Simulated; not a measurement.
# GaSe (R3m): phonons and vibrational spectra, part 2 of 2

Aim: the vibrations of GaSe (R3m), their spectra, and whether the structure is stable.

DFT PBEsol, scalar-relativistic, plane waves, PAW.

So far: The structure; Bringing the structure to rest; Relaxing to small forces for the phonons. The relaxed cell has a = 3.747, c = 24.501 Å (conventional setting).

## 3. Relaxing to small forces for the phonons (continued)

Little changed from the start: no atom moved by 0.005 Å and no cell edge by 0.1 %.

This step gave:

```
pressure : 0.001647 GPa
```

The largest force component left is 0.92 meV/Å and the pressure is 0.002 GPa, within the tolerances set. The cell now holds 24.83 Å³/atom.

## 4. Linear response at the zone centre

The zone centre is the only wavevector solved here; it holds the modes that light can see, as far as symmetry allows. No field response is asked.

File input.yaml:

```yaml
crystal:
  lattice:
    - [1.8735719927, 1.0817072943, 8.1669317036]
    - [-1.8735719927, 1.0817072943, 8.1669317036]
    - [0.0, -2.1634145887, 8.1669317036]
  atoms:
    - { symbol: Ga, position: [0.9501916188, 0.9501916188, 0.9501916188] }
    - { symbol: Ga, position: [0.0494629986, 0.0494629986, 0.0494629986] }
    - { symbol: Se, position: [0.2357120502, 0.2357120502, 0.2357120502] }
    - { symbol: Se, position: [0.4306333324, 0.4306333324, 0.4306333324] }
kpoints:
  mp_grid: { grid: [9, 9, 9] }
hamiltonian:
  xc: pbesol
scf:
  occupations: { method: fixed }
output:
  eigenvalues: true
phonons:
  method: dfpt
```

Started as:

```sh
$ dft run input.yaml --threads 4 --pin off --max-ram 14336MiB --backend cpu --events-out ev --progress --plain --runs-dir out
```

Numbers of over 12 decimals in the logs are rounded to 6 here.

What it wrote:

```text
[...]
Crystal: 4 atoms, lattice volume = 99.309 Å³
Basis set: ecut = 420 eV, 1941 PW (Γ), exchange–correlation on 120×120×120 points (8 copies of the dense FFT grid, shifted against one another)
Bands: 35, of which v1, the nominal top of the filled ones, is band 29 counted from 1 (28 counted from 0)
Symmetry: 6 space group operations
k-points: 205 of 729 (irreducible under 2 space group operations, time reversal used)
[...]
SCF iter   1: F=—  HF=-18337.048001 eV  |F-HF|=—  |Δ(HF+E_count)|=         —  Δρ=3.01e-3  dr2=1.29e-2  ethr=1.77e-3  ⟨swp⟩=4.9  Hψ=25409  notcnv=0  defer=791
[...]
SCF iter  10: F=-18337.043944 eV  HF=-18337.043944 eV  |F-HF|=7.28e-12  |Δ(HF+E_count)|=  1.38e-10  Δρ=1.71e-7  dr2=4.49e-11  ethr=1.00e-12  ⟨swp⟩=11.6  Hψ=44736  notcnv=0
SCF 1 converged in 10 iterations: F = -18337.043944 eV  dr2 = 4.49e-11
[...]
DFPT response loops at Γ: preconditioner auto → Resta (q_TF=auto, 2.494 Å⁻¹)  ε∞=7.2 (no band partly filled); β = 1.00, the filter's whole step (`scf.mixing.beta` (0.50) is not read by the response loops at its default; to damp them type it under 1.00, their step now; it binds the ground state too); Broyden in place of MSR1
SCF converged after 10 iterations
Free energy (F): -18337.043944 eV
[...]
Internal energy: -18337.043944 eV  (E = F + TS)
E sigma→0 (E₀):  -18337.043944 eV
Fermi energy:    6.889104 eV
[...]
--- Band table (eV; the first three rows and the last of 205) ---
  k-point 0: bands = [... 25 lower, 5.7456, 5.7456, 5.7983, 5.7983, 8.8630, 9.2651, 11.0762, 11.0762, ... 2 higher]
  k-point 1: bands = [... 25 lower, 5.1517, 5.5324, 5.6117, 5.8334, 9.4262, 9.8532, 10.6557, 11.3068, ... 2 higher]
  k-point 2: bands = [... 25 lower, 4.5811, 5.0847, 5.1910, 5.9109, 9.0793, 9.5589, 11.3560, 11.6804, ... 2 higher]
  k-point 204: bands = [... 25 lower, 4.8689, 5.4586, 5.6926, 6.8596, 8.8642, 9.8394, 10.7618, 11.2508, ... 2 higher]
--- Phonons (Γ-DFPT): 8 representative perturbations + reference, on 205 of 729 k-points (Σ response iterations 27) ---
  k mesh reduced under 2 symmetry operations, with k and −k counted as one. Each operation leaves every solved perturbation unchanged. A smaller set is not used because it would not reduce the number of displacements times k-points to solve
  ASR residual: 1.132e-4 → 0.000e0 eV/Å²; symmetrization residual: 3.912e-5 eV/Å²
  ASR residual per site (eV/Å²): 1.13e-4 1.03e-4 1.10e-4 2.38e-5
  Γ frequencies (cm⁻¹): 0.00 0.00 0.00 54.78 54.78 127.22 204.28 204.28 209.33 209.33 235.95 303.69
  non-analytic LO–TO correction: not included (Born effective charges unavailable; polar crystals: no LO–TO splitting at Γ)
```

Elapsed: 6.4 min, on 4 threads of Arm Neoverse V1, shared host; peak memory 2.7 GiB.

Numbers from this step:

```yaml
sum_rule_residual_before_enforcement: 1.13e-4 eV/Å²
point_group: 3m
highest_optical_mode_at_the_zone_centre_no_lo_to_term: 303.7 cm⁻¹
lowest_optical_zone_centre_mode: 54.78 cm⁻¹
```

Without the LO-TO term. Patterns of degenerate modes are one choice out of their space. The modes at Γ (shares of kinetic energy by element, %):

| mode | frequency (cm⁻¹) | symmetry | Ga % | Se % |
| --- | --- | --- | --- | --- |
| 1 | 0.0 | acoustic | 47 | 53 |
| 2 | 0.0 | acoustic | 47 | 53 |
| 3 | 0.0 | acoustic | 47 | 53 |
| 4 | 54.8 | E | 47 | 53 |
| 5 | 54.8 | E | 47 | 53 |
| 6 | 127.2 | A1 | 15 | 85 |
| 7 | 204.3 | E | 53 | 47 |
| 8 | 204.3 | E | 53 | 47 |
| 9 | 209.3 | E | 53 | 47 |
| 10 | 209.3 | E | 53 | 47 |
| 11 | 235.9 | A1 | 53 | 47 |
| 12 | 303.7 | A1 | 85 | 15 |

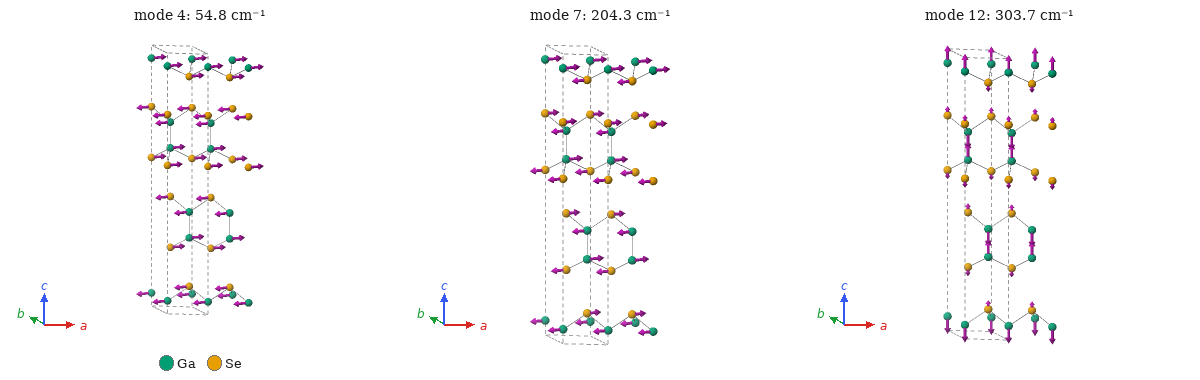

Displacement patterns of modes 4, 7 and 12 at Γ; arrows are exaggerated. Bonds to atoms that aren't drawn are left out. 2×1×1 conventional cells are drawn. Some periodic images of atoms are drawn too.

Before it was imposed, the acoustic sum rule was missed by 1.1e-4 eV/Å². Small misses are needed for a sound result but don't prove that mesh and cutoff are converged. The lowest optical mode is real, 54.8 cm⁻¹.

## 5. What came out

```
space group after relaxation (within 0.01 Å)            : R3m
volume per atom                                         : 24.8 Å³
gap on the k-mesh                                       : 1.15 eV
highest optical mode at the zone centre (no LO-TO term) : 304 cm⁻¹
lowest optical zone-centre mode                         : 54.8 cm⁻¹
imaginary modes at Γ (the only wavevector solved)       : none
```

**Reading.** The structure is stable against zone-centre distortions, since no mode there is imaginary; other wavevectors were not solved, so zone-boundary instabilities are untested. Without the field, the optical modes at Γ span 55 to 304 cm⁻¹. No dispersion was computed. The highest mode in this list at Γ, 303.7 cm⁻¹, is mostly motion of Ga (85 % of the kinetic energy). These are harmonic frequencies at zero temperature: anharmonic shifts, linewidths and thermal expansion are left out.

[Logs are printed without paths, hosts, clocks, repeated set-up lines and the standing remarks that a program may print on its own settings, such as how far it seeks lower states.]

[Hosts, paths, dates, database ids (printed as entryN), source tags and the programs' standing remarks are cut or masked in the printed files.]
